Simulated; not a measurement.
# Single-point calculation, with input and output: NaCl

NaCl (Pm-3m, 2 atoms in the cell), computed with DFT PBEsol, scalar-relativistic, plane waves, PAW, no spin polarisation.

The structure derives from an entry of the Crystallography Open Database. It belongs to a series of runs on one base structure; here: volume 13.893 Å³/atom. Figures and captions count atoms from 1; the log counts them from 0 in places.

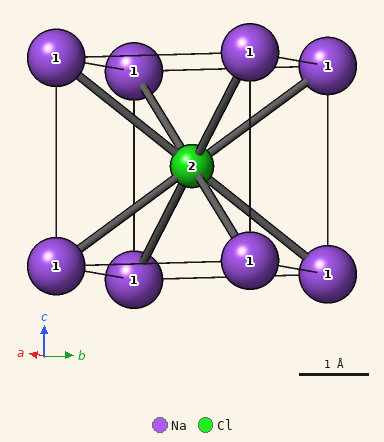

Figure 1. The structure as given in the input (ball-and-stick view of the cell of the calculation, seen at an oblique angle; atoms are numbered from 1 in the order of the input).

**The input**
```yaml
crystal:
  lattice:
    - [3.0288348823, 0.0, 0.0]
    - [0.0, 3.0288348823, 0.0]
    - [0.0, 0.0, 3.0288348823]
  atoms:
    - { symbol: Na, position: [0.0, 0.0, 0.0] }
    - { symbol: Cl, position: [0.5, 0.5, 0.5] }
basis:
  ecutwfc: 420
  ecutrho_ratio: 4
kpoints:
  mp_grid: { grid: [12, 12, 12] }
hamiltonian:
  xc: pbesol
scf:
  occupations: { method: gaussian, width: 0.05 }
output:
  forces: true
  stress: true
  eigenvalues: true
```

Launched with:
```bash
dft run input.yaml --threads 8 --pin off --max-ram 15360MiB --backend cpu --events-out ev --progress --plain --runs-dir out
```

**Output**
```
Engine: dft, aarch64-unknown-linux-gnu
Pseudopotentials: kind: paw
Pseudopotential: Na, paw, valence charge 9, recommended cutoff 420 eV (normal), Na.paw
Pseudopotential: Cl, paw, valence charge 7, recommended cutoff 420 eV (normal), Cl.paw
Functional definition: PBEsol
  exchange = pbesol_x
  correlation = pbesol_c
Crystal: 2 atoms, lattice volume = 27.786 Å³
Basis set: ecut = 420 eV, 515 PW (Γ), exchange–correlation on 48×48×48 points (8 copies of the dense FFT grid, shifted against one another)
Bands: 12, of which v1, the nominal top of the filled ones, is band 8 counted from 1 (7 counted from 0)
Symmetry: 48 space group operations
Space group: Pm-3m (ITA 221), of the structure as read, at distance tolerance 3.0e-5 Å
k-points: 84 of 1728
Non-local potential: Na, projectors of the file, l = 0: 3, l = 1: 2, l = 2: 1
Non-local potential: Cl, projectors of the file, l = 0: 2, l = 1: 2, l = 2: 2
PAW form: soft (Blöchl's): semilocal exchange-correlation on the pseudo side does not see the compensation charge
PAW frozen core: Na, regenerated for the run's functional, and the local potential with it (the file was generated under x = pbe(κ = 0.804, μ = 0.2195149727645171), c = pbe(β = 0.06672455060314922))
PAW frozen core: Cl, regenerated for the run's functional, and the local potential with it (the file was generated under x = pbe(κ = 0.804, μ = 0.2195149727645171), c = pbe(β = 0.06672455060314922))
PAW one-centre angular grid: Na, 110 points (default); XC on 64 Gauss nodes
PAW one-centre angular grid: Cl, 110 points (default); XC on 64 Gauss nodes
Initial density: superposition of atomic densities (neutral atoms: chi_scale 0, normalization atom), corrected by the library's trained network
Initial wavefunctions: pseudopotential atomic-orbital guess
Functional: x = pbesol(κ = 0.804, μ = 0.12345679012345678), c = pbesol(β = 0.046)
SCF iter   1: F=—  HF=-2539.233482 eV  |F-HF|=—  |Δ(HF+E_count)|=         —  Δρ=5.45e-3  dr2=7.89e-3  ethr=1.77e-3  ⟨swp⟩=8.0  Hψ=6259  notcnv=0
preconditioner: auto → none  [insulator: Δε(μ)=4.675 eV  Ē_g=22.549 eV  σ=0.050 eV  W_gap=1.00  n_scr=6 (ndim 8)  ℏωp=26.4 eV  f_vac=0.001  D(μ)=0.00/eV (n_scr^D=0)  ε∞_Penn≈2.4]
SCF iter   2: F=—  HF=-2539.230356 eV  |F-HF|=—  |Δ(HF+E_count)|=   3.13e-3  Δρ=1.50e-3  dr2=4.09e-4  ethr=4.93e-5  ⟨swp⟩=2.9  Hψ=2615  notcnv=0
SCF iter   3: F=—  HF=-2539.230359 eV  |F-HF|=—  |Δ(HF+E_count)|=   2.65e-6  Δρ=4.63e-4  dr2=2.76e-5  ethr=2.56e-6  ⟨swp⟩=2.2  Hψ=1698  notcnv=0
SCF iter   4: F=—  HF=-2539.230369 eV  |F-HF|=—  |Δ(HF+E_count)|=   9.87e-6  Δρ=4.56e-5  dr2=2.76e-7  ethr=1.72e-7  ⟨swp⟩=2.0  Hψ=1340  notcnv=0
iter 5 did not close the SCF: its close was put off for the readings that it lacked (scf_convergence_deferred on its scf_iter line)
SCF iter   5: F=-2539.230368 eV  HF=-2539.230368 eV  |F-HF|=6.06e-9  |Δ(HF+E_count)|=   3.38e-8  Δρ=8.55e-6  dr2=1.35e-8  ethr=1.72e-9  ⟨swp⟩=2.0  Hψ=1346  notcnv=0
SCF iter   6: F=-2539.230368 eV  HF=-2539.230368 eV  |F-HF|=1.10e-9  |Δ(HF+E_count)|=   9.17e-9  Δρ=2.30e-6  dr2=1.60e-9  ethr=8.43e-11  ⟨swp⟩=2.0  Hψ=3199  notcnv=0
SCF 1 converged in 6 iterations: F = -2539.230368 eV  dr2 = 1.60e-9
  greatest PAW one-centre occupation: 0.999 electrons in one spin orbital (limit 2), on the Na atom at site 0 (counted from 0), in its partial waves of l = 0
SCF converged after 6 iterations
Free energy (F): -2539.230368 eV
Harris-Foulkes:  -2539.230368 eV  (|F-HF|=1.10e-9)
Internal energy: -2539.230368 eV  (E = F + TS)
E sigma→0 (E₀):  -2539.230368 eV
Fermi energy:    9.774752 eV
--- Per-component energies (eV) ---
  E_band       = -159.270451
  E_kinetic    = 289.694331
  E_local      = -1246.250211  (includes V_loc(G=0)·N_el)
  E_nonlocal   = 145.843815
  E_hartree    = 431.710626
  E_xc         = -148.051134
  E_vxc        = -175.973516  (∫ρ·V_xc dr)
  E_paw        = -895.332467  (= ΣΔE_a)
  E_vpaw       = -36.005729  (= ΣTr[D̂ρ^β])
  E_aug_tail   = 0.000050  (compensation charges beyond the density's cutoff)
  E_ewald      = -1116.978505
  E_core_change = 0.133126  (= ΣΔE_core)
  E_smearing   = -0.000000  (= −TS)
  E_closure    = -0.000000  (closes the sum)
  Σ components = -2539.230368   (vs F -2539.230368, Δ=0.00e0)
--- Forces (eV/Å), atoms counted from 1 ---
  atom   1  Na    -0.00000000     0.00000000     0.00000000
  atom   2  Cl     0.00000000    -0.00000000     0.00000000
  max |Σ_I F_I| component: 4.34e-30 eV/Å
--- Stress (GPa, compression-positive) ---
       27.617383       0.000000      -0.000000
        0.000000      27.617383       0.000000
        0.000000       0.000000      27.617383
  P = ⅓ Tr σ = 27.6174 GPa (276.174 kbar)
--- Band table (eV; the first three rows and the last of 84) ---
  k-point 0: bands = ["-42.6379", "-14.6850", "-14.6850", "-14.6850", "-8.2032", "6.4034", "6.4034", "6.4034", "13.2812", "14.6330", "14.6330", "24.0503"]
  k-point 1: bands = ["-42.6371", "-14.7016", "-14.6836", "-14.6836", "-8.1392", "5.9443", "6.4289", "6.4289", "13.5405", "14.7303", "15.0714", "23.4886"]
  k-point 2: bands = ["-42.6349", "-14.7463", "-14.6798", "-14.6798", "-7.9586", "4.9026", "6.5000", "6.5000", "13.9893", "15.0176", "16.3282", "22.3848"]
  k-point 83: bands = ["-42.6035", "-14.7984", "-14.7984", "-14.7984", "-5.6478", "3.6605", "3.6605", "3.6605", "13.8803", "13.8803", "13.8803", "22.7457"]
```

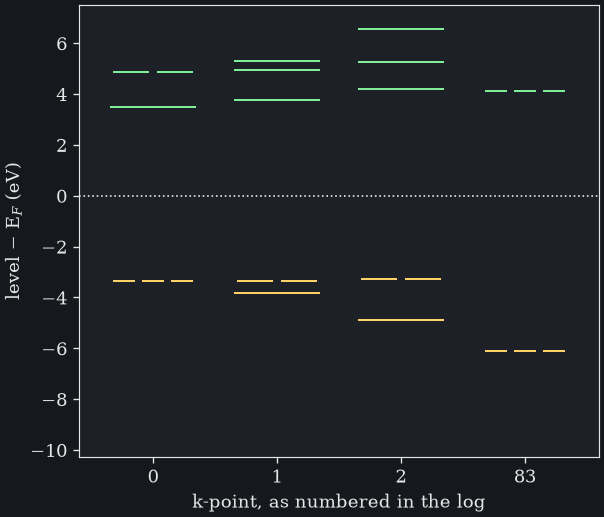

Figure 2. Kohn–Sham levels near the Fermi level (dotted) at the few k-points that the log prints; levels within 0.02 eV of each other stand side by side. Among these points the highest filled and lowest empty levels are 6.78 eV apart; the gap on the full mesh, 4.75 eV, has an edge at a point that isn't printed.

**Results in brief**

- outcome: converged
- space group (tolerance 0.01 Å): Pm-3m (221)
- electrons treated: 16
- free energy: −2539.2304 eV
- Fermi energy: 9.775 eV
- gap on the k-point mesh: 4.75 eV
- pressure: 27.62 GPa
- largest force (length of the vector): under 0.001 eV/Å
- hardware: 8 threads of Arm Neoverse V2, 24 GiB of memory available, shared host
- peak memory: 0.3 GiB

**Notes**

The cell is under a pressure of 28 GPa at this level, so it is not at its equilibrium volume.

Cost: the PBEsol single point behind this (2 atoms in its input) took 0.34 s of wall time on 8 threads of Arm Neoverse V2. The machine was shared, and the program was a development build.
